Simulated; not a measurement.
# How λ of Pd changes with the meshes

Palladium (Pd, space group Fm3̄m, No. 225), with a = 3.945 Å. Computed with PBE. λ is the coupling constant of electrons and phonons, and the mesh of the coupling is the one on which the scattering of electrons was summed.

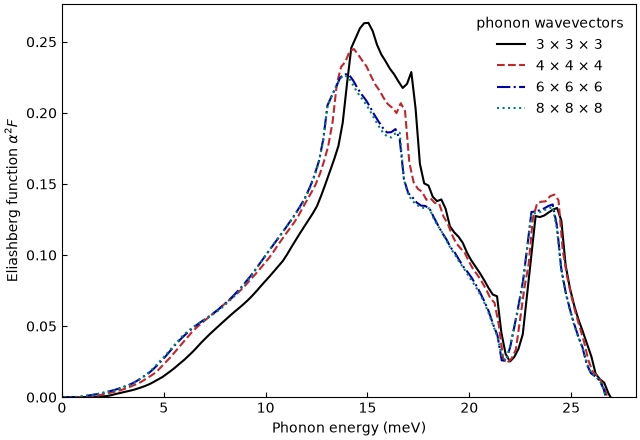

| phonon wavevectors | k-points | mesh of the coupling | λ | resistivity at 300 K (μΩ cm) |
| --- | --- | --- | --- | --- |
| 3 × 3 × 3 | 9 × 9 × 9 | 16 × 16 × 16 | 0.337 | 8.90 |
| 4 × 4 × 4 | 12 × 12 × 12 | 20 × 20 × 20 | 0.361 | 9.62 |
| 6 × 6 × 6 | 24 × 24 × 24 | 32 × 32 × 32 | 0.358 | 9.89 |
| 8 × 8 × 8 | 24 × 24 × 24 | 44 × 44 × 44 | 0.356 | 9.85 |

From the coarsest to the finest set of meshes λ goes from 0.337 to 0.356; the last step changes it by 0.5 %. The table tells which of the meshes change from run to run. Halving the mesh of the coupling within the last run changes λ by 2 %, so it is settled no better than that. How far the last value still is from that of endlessly fine meshes can't be read off these runs.

Run times and hardware (DFPT phonons and electron-phonon coupling, PBE, Pd, 1 atom, cutoff 420 eV), all on 1 × NVIDIA GB200 (shared by up to 2 runs) with 16 threads of Arm Neoverse V2, shared host:

| k-mesh | q-mesh | dense mesh | wall time |
| --- | --- | --- | --- |
| 9×9×9 | 3×3×3 | 16×16×16 | 18 s |
| 12×12×12 | 4×4×4 | 20×20×20 | 33 s |
| 24×24×24 | 6×6×6 | 32×32×32 | 2.4 min |
| 24×24×24 | 8×8×8 | 44×44×44 | 7.9 min |
